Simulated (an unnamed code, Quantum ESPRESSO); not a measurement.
# GaP (F-43m): modes at Γ and the response to a field

Aim: the zone-centre modes of GaP (F-43m).

Main program and level: Quantum ESPRESSO 7.5; DFT LDA, scalar-relativistic, plane waves, PseudoDojo norm-conserving pseudopotentials.

## 1. Set-up

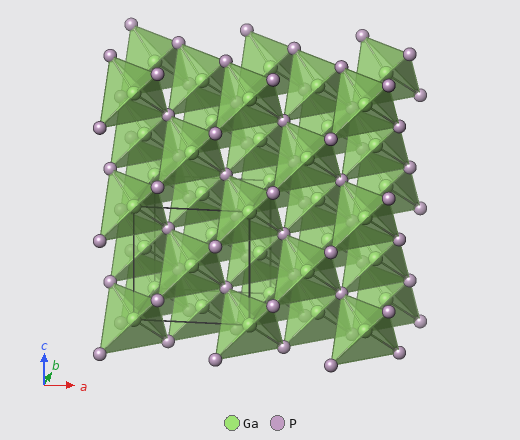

The starting structure, seen slightly off an axis (gallium green, phosphorus pink). 2×1×2 cells are drawn. This picture shows the conventional cell, with its axes. Some periodic images of atoms are drawn too.

Structure file:

```
CELL_PARAMETERS angstrom
-2.72525 0.00000 2.72525
0.00000 2.72525 2.72525
-2.72525 2.72525 0.00000
ATOMIC_POSITIONS crystal
Ga 0.00000 0.00000 0.00000
P 0.25000 0.25000 0.25000
```

## 2. A first look

A cheap run with smearing and empty bands tells whether the crystal has a gap, which decides between fixed occupations and smearing later on.

probe.in

```
&CONTROL
  calculation = 'scf'
  prefix      = 'x'
  outdir      = './tmp'
  pseudo_dir  = './pseudo'
  tprnfor     = .true.
  tstress     = .true.
  verbosity   = 'high'
/
&SYSTEM
  ibrav       = 2
  celldm(1)   = 10.29995224
  nat         = 2
  ntyp        = 2
  ecutwfc     = 80.0
  occupations = 'smearing'
  smearing    = 'gaussian'
  degauss     = 0.01
/
&ELECTRONS
  conv_thr         = 1.0d-07
  mixing_beta      = 0.7
  electron_maxstep = 100
/
ATOMIC_SPECIES
 Ga     69.7230  Ga.upf
 P      30.9738  P.upf
ATOMIC_POSITIONS crystal
 Ga     0.000000000   0.000000000   0.000000000
 P      0.250000000   0.250000000   0.250000000
K_POINTS automatic
 6 6 6 0 0 0
```

On the command line:

```sh
OMP_NUM_THREADS=1 mpirun -n 4 pw.x -nk 4 -in probe.in > probe.out
```

What it wrote:

```text
[banners, grids, parts of the stress and lines that vanish by symmetry left out]
Program PWSCF v.7.5
     bravais-lattice index     =            2
     lattice parameter (alat)  =      10.3000  a.u.
[...]
kinetic-energy cutoff     =      80.0000  Ry
     charge density cutoff     =     320.0000  Ry
     scf convergence threshold =      1.0E-07
[...]
Exchange-correlation= SLA  PW   NOGX NOGC
                           (   1   4   0   0   0   0   0)
[...]
24 Sym. Ops. (no inversion) found
[...]
(     0          1          0      )
                  (     0          0          1      )
[...]
(  0.0000000  1.0000000  0.0000000 )
                  (  0.0000000  0.0000000  1.0000000 )
[...]
(     1          0         -1      )
                  (     0          0         -1      )
[...]
(  0.0000000  1.0000000  0.0000000 )
[...]
(    -1          0          1      )
                  (    -1          0          0      )
[...]
(  0.0000000  0.0000000  1.0000000 )
                  (  0.0000000 -1.0000000  0.0000000 )
[...]
number of k points=    16  Gaussian smearing, width (Ry)=  0.0100
[...]
End of self-consistent calculation
[...]
the Fermi energy is     8.2342 ev
!    total energy              =    -166.69658619 Ry
[...]
convergence has been achieved in   6 iterations
[...]
atom    1 type  1   force =    -0.00000000    0.00000000   -0.00000000
     atom    2 type  2   force =     0.00000000    0.00000000    0.00000000
[...]
Total force =     0.000000     Total SCF correction =     0.000000
[...]
total   stress  (Ry/bohr**3)                   (kbar)     P=      -29.08
[...]
XML data file, charge density, pseudopotentials, collected wavefunctions

   JOB DONE.
```

The job ended after 3.3 s (4 MPI ranks of Arm Neoverse V2, shared host).

Numbers from this step:

| Property | Result |
| --- | --- |
| volume per atom | 20.24 Å³ |
| pressure | -2.908 GPa |
| gap on the k-mesh | 1.498 eV |

A gap of 1.5 eV opens on this mesh, so the crystal is taken as an insulator; the start stands at -2.9 GPa.

## 3. Relaxation

Frequencies change by per cents with a per cent of volume, so the structure is first brought to rest at this level of theory.

relax.in

```
&CONTROL
  calculation   = 'vc-relax'
  prefix        = 'x'
  outdir        = './tmp'
  pseudo_dir    = './pseudo'
  tprnfor       = .true.
  tstress       = .true.
  forc_conv_thr = 2.0d-05
  etot_conv_thr = 1.0d-07
  nstep         = 40
/
&SYSTEM
  ibrav       = 2
  celldm(1)   = 10.29995224
  nat         = 2
  ntyp        = 2
  ecutwfc     = 80.0
  occupations = 'fixed'
  nbnd        = 11
/
&ELECTRONS
  conv_thr         = 1.0d-11
  mixing_beta      = 0.7
  electron_maxstep = 100
/
&IONS
/
&CELL
  press_conv_thr = 0.1
/
ATOMIC_SPECIES
 Ga     69.7230  Ga.upf
 P      30.9738  P.upf
ATOMIC_POSITIONS crystal
 Ga     0.000000000   0.000000000   0.000000000
 P      0.250000000   0.250000000   0.250000000
K_POINTS automatic
 8 8 8 0 0 0
```

On the command line:

```sh
OMP_NUM_THREADS=1 mpirun -n 4 pw.x -nk 4 -in relax.in > relax.out
```

What it wrote:

```text
[banners, grids, parts of the stress and lines that vanish by symmetry left out]
[banner, memory and clock lines left out]
Program PWSCF v.7.5

[...]
kinetic-energy cutoff     =      80.0000  Ry
     charge density cutoff     =     320.0000  Ry
     scf convergence threshold =      1.0E-11
[...]
energy convergence thresh.=      1.0E-07
     force convergence thresh. =      2.0E-05
     press convergence thresh. =      1.0E-01
     Exchange-correlation= SLA  PW   NOGX NOGC
                           (   1   4   0   0   0   0   0)
[...]
24 Sym. Ops. (no inversion) found
[...]
number of k points=    29
[...]
End of self-consistent calculation
[...]
highest occupied, lowest unoccupied level (ev):     7.3598    8.8595
!    total energy              =    -166.69771780 Ry
[...]
convergence has been achieved in  10 iterations
[...]
atom    1 type  1   force =     0.00000000    0.00000000    0.00000000
     atom    2 type  2   force =     0.00000000    0.00000000    0.00000000
     Total force =     0.000000     Total SCF correction =     0.000000
[...]
total   stress  (Ry/bohr**3)                   (kbar)     P=      -29.35
[...]
number of bfgs steps    =   0
[...]
CELL_PARAMETERS (alat= 10.29995224)
[...]
ATOMIC_POSITIONS (crystal)
Ga               0.0000000000        0.0000000000        0.0000000000
P                0.2500000000        0.2500000000        0.2500000000
[...]
New effective cutoffs (rho, wfc):  322.87   80.78
[...]
End of self-consistent calculation
[...]
highest occupied, lowest unoccupied level (ev):     7.5577    9.0351
!    total energy              =    -166.69836528 Ry
[...]
convergence has been achieved in   7 iterations
[...]
atom    1 type  1   force =     0.00000000    0.00000000   -0.00000000
     atom    2 type  2   force =    -0.00000000   -0.00000000    0.00000000
     Total force =     0.000000     Total SCF correction =     0.000000
[...]
total   stress  (Ry/bohr**3)                   (kbar)     P=      -17.32
[...]
number of bfgs steps    =   1
[...]
CELL_PARAMETERS (alat= 10.29995224)
[...]
ATOMIC_POSITIONS (crystal)
Ga              -0.0000000000       -0.0000000000        0.0000000000
P                0.2500000000        0.2500000000        0.2500000000
[...]
New effective cutoffs (rho, wfc):  327.47   81.93
[...]
End of self-consistent calculation
[...]
highest occupied, lowest unoccupied level (ev):     7.8431    9.2781
!    total energy              =    -166.69868364 Ry
[...]
convergence has been achieved in   9 iterations
[...]
atom    1 type  1   force =    -0.00000000   -0.00000000    0.00000000
     atom    2 type  2   force =     0.00000000    0.00000000   -0.00000000
     Total force =     0.000000     Total SCF correction =     0.000000
[...]
total   stress  (Ry/bohr**3)                   (kbar)     P=        1.09
[...]
number of bfgs steps    =   2
[...]
CELL_PARAMETERS (alat= 10.29995224)
[...]
ATOMIC_POSITIONS (crystal)
[...]
New effective cutoffs (rho, wfc):  327.20   81.86
[...]
End of self-consistent calculation
[...]
highest occupied, lowest unoccupied level (ev):     7.8262    9.2638
!    total energy              =    -166.69868481 Ry
[...]
convergence has been achieved in   7 iterations
[...]
atom    1 type  1   force =     0.00000000    0.00000000    0.00000000
     atom    2 type  2   force =    -0.00000000   -0.00000000   -0.00000000
     Total force =     0.000000     Total SCF correction =     0.000000
[...]
total   stress  (Ry/bohr**3)                   (kbar)     P=       -0.04
[...]
number of bfgs steps    =   3
[...]
small trust_radius: resetting bfgs history
[...]
CELL_PARAMETERS (alat= 10.29995224)
[...]
ATOMIC_POSITIONS (crystal)
[...]
New effective cutoffs (rho, wfc):  327.20   81.87
[...]
End of self-consistent calculation
[...]
highest occupied, lowest unoccupied level (ev):     7.8264    9.2640
!    total energy              =    -166.69868481 Ry
[...]
convergence has been achieved in   4 iterations
[...]
atom    1 type  1   force =    -0.00000000   -0.00000000   -0.00000000
     atom    2 type  2   force =    -0.00000000    0.00000000    0.00000000
     Total force =     0.000000     Total SCF correction =     0.000000
[...]
total   stress  (Ry/bohr**3)                   (kbar)     P=       -0.02
[...]
bfgs converged in   5 scf cycles and   4 bfgs steps
[...]
End of BFGS Geometry Optimization
     Final enthalpy           =    -166.6986848074 Ry
     File ./tmp/x.bfgs deleted, as requested
[...]
CELL_PARAMETERS (alat= 10.29995224)
[...]
ATOMIC_POSITIONS (crystal)
Ga              -0.0000000000        0.0000000000       -0.0000000000
P                0.2500000000        0.2500000000        0.2500000000
[...]
Final scf calculation at the relaxed structure.
[...]
kinetic-energy cutoff     =      80.0000  Ry
     charge density cutoff     =     320.0000  Ry
     scf convergence threshold =      1.0E-13
[...]
press convergence thresh. =      1.0E-01
     Exchange-correlation= SLA  PW   NOGX NOGC
                           (   1   4   0   0   0   0   0)
[...]
24 Sym. Ops. (no inversion) found
[...]
number of k points=    29
[...]
c_bands:  1 eigenvalues not converged
[...]
End of self-consistent calculation
[...]
highest occupied, lowest unoccupied level (ev):     7.8264    9.2640
!    total energy              =    -166.69867246 Ry
[...]
convergence has been achieved in  12 iterations
[...]
atom    1 type  1   force =     0.00000000   -0.00000000    0.00000000
     atom    2 type  2   force =    -0.00000000    0.00000000   -0.00000000
     Total force =     0.000000     Total SCF correction =     0.000000
[...]
total   stress  (Ry/bohr**3)                   (kbar)     P=       -0.20
[...]
XML data file, charge density, pseudopotentials, collected wavefunctions
```

The job ended after 33 s (4 MPI ranks; 2.2 min of CPU time).

Step by step:

| step | energy less that of the first step (eV) | largest force (eV/Å) | pressure (GPa) | volume (Å³) |
| --- | --- | --- | --- | --- |
| 1 | 0.0000 | 0.0000 | -2.94 | 40.48 |
| 2 | -0.0088 | 0.0000 | -1.73 | 39.88 |
| 3 | -0.0131 | 0.0000 | 0.11 | 39.04 |
| 4 | -0.0132 | 0.0000 | 0.00 | 39.09 |
| 5 | -0.0132 | 0.0000 | 0.00 | 39.09 |
| 6 | -0.0130 | 0.0000 | -0.02 | 39.09 |

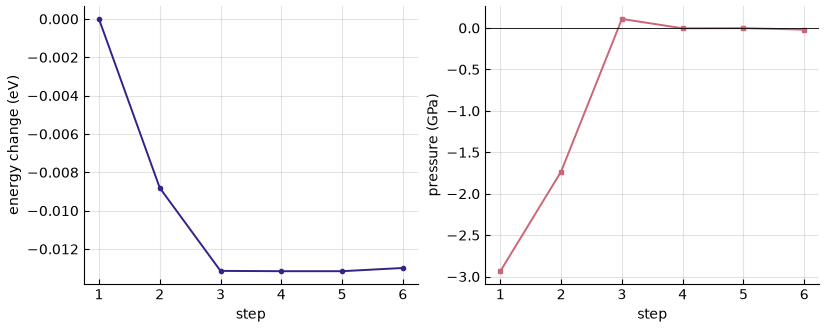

Energy and pressure along the relaxation.

| conventional cell, symmetrised | before | after | change |
| --- | --- | --- | --- |
| a (Å) | 5.451 | 5.387 | -1.2 % |
| b (Å) | 5.451 | 5.387 | -1.2 % |
| c (Å) | 5.451 | 5.387 | -1.2 % |
| volume (Å³/atom) | 20.24 | 19.54 | -3.4 % |

Final coordinates:

```xyz
2
Lattice="-2.6936 0.0000 2.6936 0.0000 2.6936 2.6936 -2.6936 2.6936 0.0000" Properties=species:S:1:pos:R:3 pbc="T T T"
Ga    0.0000    0.0000    0.0000
P    -1.3468    1.3468    1.3468
```

The last row of the table of steps is pw.x's closing run on a basis chosen anew for the final cell, so its energy can jump.

Numbers from this step:

```
volume per atom   : 19.54 Å³
pressure          : -0.02 GPa
gap on the k-mesh : 1.438 eV
```

The volume changes by -3.4 % from the cell with which this run began.

## 4. Self-consistent run for the response

The response is built on this ground state, so it is converged far tighter than an energy would need. With a gap, occupations are fixed, which also allows the response to an electric field.

scf.in

```
&CONTROL
  calculation = 'scf'
  prefix      = 'x'
  outdir      = './tmp'
  pseudo_dir  = './pseudo'
  tprnfor     = .true.
  tstress     = .true.
/
&SYSTEM
  ibrav       = 2
  celldm(1)   = 10.18051657
  nat         = 2
  ntyp        = 2
  ecutwfc     = 80.0
  occupations = 'fixed'
  nbnd        = 11
/
&ELECTRONS
  conv_thr         = 1.0d-12
  mixing_beta      = 0.7
  electron_maxstep = 100
/
ATOMIC_SPECIES
 Ga     69.7230  Ga.upf
 P      30.9738  P.upf
ATOMIC_POSITIONS crystal
 Ga     0.000000000   0.000000000   0.000000000
 P      0.250000000   0.250000000   0.250000000
K_POINTS automatic
 8 8 8 0 0 0
```

On the command line:

```sh
OMP_NUM_THREADS=1 mpirun -n 4 pw.x -nk 4 -in scf.in > scf.out
```

What it wrote:

```text
[banners, grids, parts of the stress and lines that vanish by symmetry left out]
[banner, memory and clock lines left out]
Program PWSCF v.7.5

[...]
kinetic-energy cutoff     =      80.0000  Ry
     charge density cutoff     =     320.0000  Ry
     scf convergence threshold =      1.0E-12
[...]
Exchange-correlation= SLA  PW   NOGX NOGC
                           (   1   4   0   0   0   0   0)
[...]
24 Sym. Ops. (no inversion) found
[...]
number of k points=    29
[...]
End of self-consistent calculation
[...]
highest occupied, lowest unoccupied level (ev):     7.8264    9.2640
!    total energy              =    -166.69867246 Ry
[...]
convergence has been achieved in  11 iterations
[...]
atom    1 type  1   force =    -0.00000000    0.00000000    0.00000000
     atom    2 type  2   force =     0.00000000    0.00000000    0.00000000
     Total force =     0.000000     Total SCF correction =     0.000000
[...]
total   stress  (Ry/bohr**3)                   (kbar)     P=       -0.20
[...]
XML data file, charge density, pseudopotentials, collected wavefunctions
```

The job ended after 7.7 s (4 MPI ranks; 30 s of CPU time).

The cell stands at -0.02 GPa, close enough for phonons.

(Continued in part 2 of 3.)

[Host names and launcher messages were left out of these logs when they were recorded.]

[Logs are printed without paths, hosts, clocks, repeated set-up lines and the standing remarks that a program may print on its own settings, such as how far it seeks lower states.]

[Hosts, paths, dates, database ids (printed as entryN), source tags and the programs' standing remarks are cut or masked in the printed files.]
